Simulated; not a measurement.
# C2H5BSi: a spread of methods and bases, part 2 of 2

Gaussian basis; the settings change from run to run.

**7. B97/def2-SVP**

File in.yaml:

```yaml
crystal:
  periodic: [false, false, false]
  atoms:
    - {symbol: C, position_ang: [0.236628, 2.491029, -0.295901]}
    - {symbol: C, position_ang: [0.534261, 1.347959, -0.027283]}
    - {symbol: B, position_ang: [0.852305, -0.078245, 0.291384]}
    - {symbol: Si, position_ang: [-0.571299, -1.481983, 0.015476]}
    - {symbol: H, position_ang: [-0.016692, 3.499628, -0.529574]}
    - {symbol: H, position_ang: [1.940525, -0.344346, 0.708424]}
    - {symbol: H, position_ang: [-1.049211, -1.443575, -1.395495]}
    - {symbol: H, position_ang: [-0.104790, -2.861471, 0.318057]}
    - {symbol: H, position_ang: [-1.733226, -1.175296, 0.897914]}
basis:
  gaussian: {orbitals: def2-SVP}
hamiltonian: {xc: {name: B97}}
output: {forces: true}
```

Started as:

```bash
dft run in.yaml --threads 2 --pin off --events-out ev --progress --plain --max-ram 4352MiB
```

Log (excerpt; [...] marks lines left out):

```text
Functional definition: B97
  name "B97"
  cite "Becke, J. Chem. Phys. 107, 8554 (1997) doi:10.1063/1.475007"
[...]
      + integral(e_c_pw_opposite_spin*poly(b97_u_opposite, cos0, cos1, cos2))
858 factors; integrals over basis functions are off by at most 1.2e-3 eV
[...]
mean field -10700.26035625 eV, -393.2273151950 hartree, gradient 2.8e-5 eV, S^2 0.000000; 0 other end points of the search recorded, 0 dependent functions left out
[...]
reference -10700.26037980 eV, -393.2273160605 hartree; 18, 18 occupied and 67, 67 virtual orbitals, 858 factors
Total energy: -10700.26037980 eV, -393.2273160605 hartree
Atom 0 at     0.236628     2.491029    -0.295901 Å, force    -0.290642     1.137599    -0.265995 eV/Å
Atom 1 at     0.534261     1.347959    -0.027283 Å, force     0.304357    -1.094007     0.262200 eV/Å
Atom 2 at     0.852305    -0.078245     0.291384 Å, force    -0.071469    -0.176166     0.002968 eV/Å
Atom 3 at    -0.571299    -1.481983     0.015476 Å, force     0.009328    -0.044592     0.006413 eV/Å
Atom 4 at    -0.016692     3.499628    -0.529574 Å, force    -0.099947     0.401444    -0.093105 eV/Å
Atom 5 at     1.940525    -0.344346     0.708424 Å, force     0.297475    -0.092488     0.116544 eV/Å
Atom 6 at    -1.049211    -1.443575    -1.395495 Å, force    -0.057963    -0.007592    -0.132538 eV/Å
Atom 7 at    -0.104790    -2.861471     0.318057 Å, force     0.028554    -0.140394     0.024448 eV/Å
Atom 8 at    -1.733226    -1.175296     0.897914 Å, force    -0.119693     0.016196     0.079065 eV/Å
Dipole moment:    -0.003024     0.266232    -0.041441 e Å
```

Run time: 2.7 s. Hardware: 2 threads of Arm Neoverse V2, shared host.

Largest force 1.204 eV/Å, dipole 1.29 D.

**8. PBE-QIDH/6-31G**

Set apart from the defaults: coordinates scaled by 1.12, finite nuclei.

File in.yaml:

```yaml
crystal:
  periodic: [false, false, false]
  atoms:
    - {symbol: C, position_ang: [0.265024, 2.789953, -0.331409]}
    - {symbol: C, position_ang: [0.598372, 1.509714, -0.030557]}
    - {symbol: B, position_ang: [0.954582, -0.087634, 0.326350]}
    - {symbol: Si, position_ang: [-0.639855, -1.659821, 0.017334]}
    - {symbol: H, position_ang: [-0.018695, 3.919583, -0.593123]}
    - {symbol: H, position_ang: [2.173388, -0.385668, 0.793434]}
    - {symbol: H, position_ang: [-1.175116, -1.616804, -1.562955]}
    - {symbol: H, position_ang: [-0.117365, -3.204848, 0.356223]}
    - {symbol: H, position_ang: [-1.941213, -1.316332, 1.005664]}
basis:
  gaussian: {orbitals: 6-31G, nuclear_model: gaussian}
hamiltonian: {xc: {name: PBE-QIDH}}
output: {forces: true}
```

Same command.

Log (excerpt; [...] marks lines left out):

```text
Functional definition: PBE-QIDH
  name "PBE-QIDH"
  cite "Brémond, Sancho-García, Pérez-Jiménez & Adamo, J. Chem. Phys. 141, 031101 (2014) doi:10.1063/1.4890314"
  cite "Perdew, Burke & Ernzerhof, Phys. Rev. Lett. 77, 3865 (1996) doi:10.1103/PhysRevLett.77.3865"
[...]
680 factors; integrals over basis functions are off by at most 2.9e-4 eV
[...]
mean field -10686.25988730 eV, -392.7128074510 hartree, gradient 2.7e-6 eV, S^2 0.000000; 0 other end points of the search recorded, 0 dependent functions left out; unrestricted orbitals would lower it
8 core orbitals not correlated: weight in the atoms' cores, before any rotation towards them, 1.000 or more for the frozen orbitals, at most 0.000 for the correlated occupied ones
reference -10686.25989791 eV, -392.7128078410 hartree; 10, 10 occupied and 32, 32 virtual orbitals, 680 factors
second order -10.35153383 eV of doubles, -0.00000000 eV of singles
[...]
Total energy: -10689.71040919 eV, -392.8396117916 hartree
Atom 0 at     0.265024     2.789953    -0.331409 Å, force     1.312260    -5.005486     1.179898 eV/Å
Atom 1 at     0.598372     1.509714    -0.030557 Å, force    -1.435606     4.977396    -1.214880 eV/Å
Atom 2 at     0.954582    -0.087634     0.326350 Å, force     0.216865     1.378545    -0.111048 eV/Å
Atom 3 at    -0.639855    -1.659821     0.017334 Å, force    -0.214290     0.083147    -0.053096 eV/Å
Atom 4 at    -0.018695     3.919583    -0.593123 Å, force     0.880171    -3.470598     0.806634 eV/Å
Atom 5 at     2.173388    -0.385668     0.793434 Å, force    -2.412400     0.605203    -0.929421 eV/Å
Atom 6 at    -1.175116    -1.616804    -1.562955 Å, force     0.666056    -0.071325     1.972862 eV/Å
Atom 7 at    -0.117365    -3.204848     0.356223 Å, force    -0.627937     1.951886    -0.419946 eV/Å
Atom 8 at    -1.941213    -1.316332     1.005664 Å, force     1.614881    -0.448766    -1.231002 eV/Å
Dipole moment:     0.026891     0.249594    -0.030031 e Å
```

Run time: 1.9 s. Hardware: 2 threads of Arm Neoverse V2, shared host.

Largest force 5.321 eV/Å, dipole 1.21 D.

**9. r2SCANh/cc-pVTZ-DK**

Options: unrestricted orbitals, coordinates scaled by 0.96, a point charge of 0.50 e beside it, D3(BJ) dispersion, high accuracy.

File in.yaml:

```yaml
crystal:
  periodic: [false, false, false]
  atoms:
    - {symbol: C, position_ang: [0.227163, 2.391388, -0.284065]}
    - {symbol: C, position_ang: [0.512890, 1.294040, -0.026191]}
    - {symbol: B, position_ang: [0.818213, -0.075115, 0.279729]}
    - {symbol: Si, position_ang: [-0.548447, -1.422704, 0.014857]}
    - {symbol: H, position_ang: [-0.016025, 3.359643, -0.508391]}
    - {symbol: H, position_ang: [1.862904, -0.330572, 0.680087]}
    - {symbol: H, position_ang: [-1.007242, -1.385832, -1.339676]}
    - {symbol: H, position_ang: [-0.100599, -2.747012, 0.305334]}
    - {symbol: H, position_ang: [-1.663897, -1.128284, 0.861997]}
basis:
  gaussian: {orbitals: cc-pVTZ-DK, point_charges: [{charge: 0.50, position_ang: [4.886, 0.981, 0.497]}]}
magnetization: {spin_polarized: true, initial_magnetization: 0}
hamiltonian: {xc: {name: r2SCANh}, dispersion: d3bj}
accuracy: high
output: {forces: true}
```

The command is unchanged.

Log (excerpt; [...] marks lines left out):

```text
Warning: the engine holds no damping parameters fitted to this dispersion correction and functional, so the run takes those fitted to r2scanh beside the three-body term, which d3bj leaves out (hamiltonian.dispersion, under Limitations)
Functional definition: r2SCANh
  name "r2SCANh"
  cite "Bursch, Neugebauer, Ehlert & Grimme, J. Chem. Phys. 156, 134105 (2022) doi:10.1063/5.0086040"
  cite "Furness, Kaplan, Ning, Perdew & Sun, J. Phys. Chem. Lett. 11, 8208 (2020) doi:10.1021/acs.jpclett.0c02405"
  cite "Furness, Kaplan, Ning, Perdew & Sun, J. Phys. Chem. Lett. 11, 9248 (2020) doi:10.1021/acs.jpclett.0c03077"
  parent r2scan
[...]
3268 factors; integrals over basis functions are off by at most 9.4e-9 eV
[...]
mean field -10722.34461663 eV, -394.0388967950 hartree, gradient 1.2e-8 eV, S^2 0.000000; 0 other end points of the search recorded, 0 dependent functions left out
[...]
reference -10722.34461946 eV, -394.0388968990 hartree; 18, 18 occupied and 176, 176 virtual orbitals, 3268 factors
Total energy: -10722.39640291 eV, -394.0407999058 hartree
Relativity: scalar
Atom 0 at     0.227163     2.391388    -0.284065 Å, force    -0.932524     3.749475    -0.874137 eV/Å
Atom 1 at     0.512890     1.294040    -0.026191 Å, force     1.011364    -3.327809     0.812022 eV/Å
Atom 2 at     0.818213    -0.075115     0.279729 Å, force     0.083934    -0.738248     0.153577 eV/Å
Atom 3 at    -0.548447    -1.422704     0.014857 Å, force    -0.000077    -0.233436     0.027886 eV/Å
Atom 4 at    -0.016025     3.359643    -0.508391 Å, force    -0.453896     1.633715    -0.387716 eV/Å
Atom 5 at     1.862904    -0.330572     0.680087 Å, force     1.225527    -0.326069     0.448390 eV/Å
Atom 6 at    -1.007242    -1.385832    -1.339676 Å, force    -0.359843     0.072585    -1.127195 eV/Å
Atom 7 at    -0.100599    -2.747012     0.305334 Å, force     0.376523    -1.111072     0.240795 eV/Å
Atom 8 at    -1.663897    -1.128284     0.861997 Å, force    -0.900348     0.285999     0.703892 eV/Å
Dipole moment:    -0.160422     0.236378    -0.065824 e Å
```

Run time: 28 s. Hardware: 2 threads of Arm Neoverse V2, shared host; peak memory 1.2 GiB.

Largest force 3.961 eV/Å, dipole 1.41 D, ⟨S²⟩ 0.000.

**10. wPBEh/def2-SVPD**

Options: multiplicity 3, restricted open-shell orbitals, the search for lower states set to light.

File in.yaml:

```yaml
crystal:
  periodic: [false, false, false]
  atoms:
    - {symbol: C, position_ang: [0.236628, 2.491029, -0.295901]}
    - {symbol: C, position_ang: [0.534261, 1.347959, -0.027283]}
    - {symbol: B, position_ang: [0.852305, -0.078245, 0.291384]}
    - {symbol: Si, position_ang: [-0.571299, -1.481983, 0.015476]}
    - {symbol: H, position_ang: [-0.016692, 3.499628, -0.529574]}
    - {symbol: H, position_ang: [1.940525, -0.344346, 0.708424]}
    - {symbol: H, position_ang: [-1.049211, -1.443575, -1.395495]}
    - {symbol: H, position_ang: [-0.104790, -2.861471, 0.318057]}
    - {symbol: H, position_ang: [-1.733226, -1.175296, 0.897914]}
basis:
  gaussian: {orbitals: def2-SVPD}
magnetization: {spin_polarized: false, initial_magnetization: 2}
hamiltonian: {xc: {name: wPBEh}}
scf: {lower_state_search: light}
```

The command is unchanged.

Log (excerpt; [...] marks lines left out):

```text
Functional definition: wPBEh
  name "wPBEh"
  cite "Heyd, Scuseria & Ernzerhof, J. Chem. Phys. 118, 8207 (2003) doi:10.1063/1.1564060"
  cite "Krukau, Vydrov, Izmaylov & Scuseria, J. Chem. Phys. 125, 224106 (2006) doi:10.1063/1.2404663"
  cite "Heyd & Scuseria, J. Chem. Phys. 120, 7274 (2004) doi:10.1063/1.1668634"
  cite "Ernzerhof & Perdew, J. Chem. Phys. 109, 3313 (1998) doi:10.1063/1.476928"
  cite "Perdew, Burke & Ernzerhof, Phys. Rev. Lett. 77, 3865 (1996) doi:10.1103/PhysRevLett.77.3865"
  parent pbe
[...]
1062 factors; their error is unknown
155 factors; integrals over basis functions are off by at most 5.7e-7 eV
[...]
mean field -10693.00136910 eV, -392.9605523378 hartree, gradient 2.3e-5 eV, S^2 2.000000; 4 other end points of the search recorded, 0 dependent functions left out
reference -10693.00141748 eV, -392.9605541157 hartree; 19, 17 occupied and 105, 107 virtual orbitals, 1062 factors
Total energy: -10693.00141748 eV, -392.9605541157 hartree
```

Run time: 5.5 s. Hardware: 2 threads of Arm Neoverse V2, shared host; peak memory 0.35 GiB.

**11. The runs in one table**

```csv
level,charge,multiplicity,geometry,functions,energy (eV),time
wB97M-V/STO-3G,0,1,relaxed,29,-10581.175,16 s
PBE/cc-pVTZ-DK,0,1,shaken,194,-10714.591,3.6 s
wB97X/def2-SVP,0,3,"relaxed, point charge",85,-10713.838,30 s
rPW86-PBE/aug-cc-pVDZ,-1,2,"shaken, point charge",141,-10731.786,13 s
revPBE0/def2-SVP,0,3,scaled,85,-10689.139,6.5 s
B97/def2-SVP,0,1,relaxed,85,-10700.260,2.7 s
PBE-QIDH/6-31G,0,1,scaled,50,-10689.710,1.9 s
r2SCANh/cc-pVTZ-DK,0,1,"scaled, point charge",194,-10722.396,28 s
wPBEh/def2-SVPD,0,3,relaxed,124,-10693.001,5.5 s
```

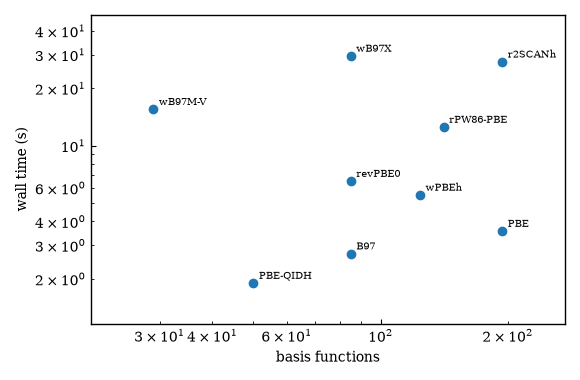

Wall time against the number of basis functions (shared host).

**12. Summary of results**

The summary covers parts 1 to 2.

| quantity | value |
| --- | --- |
| runs | 9 |
| quickest | PBE-QIDH/6-31G, 1.9 s |
| slowest | wB97X/def2-SVP, 30 s |
| spread of total energies, same state and geometry | 119.1 eV |
| dipole, same state and geometry | 0.78 to 1.29 D |

In words: Run time spans a factor of 16, from PBE-QIDH/6-31G to wB97X/def2-SVP. The jobs differ in tasks and options as well as level. The totals spread over 119 eV; they can't be compared across methods or bases. At the PBE0-D4/def2-TZVP geometry and in the same state, runs without warnings or point charges leave forces up to 1.23 eV/Å (wB97M-V/STO-3G), against 15.9 eV/Å where the atoms were moved.
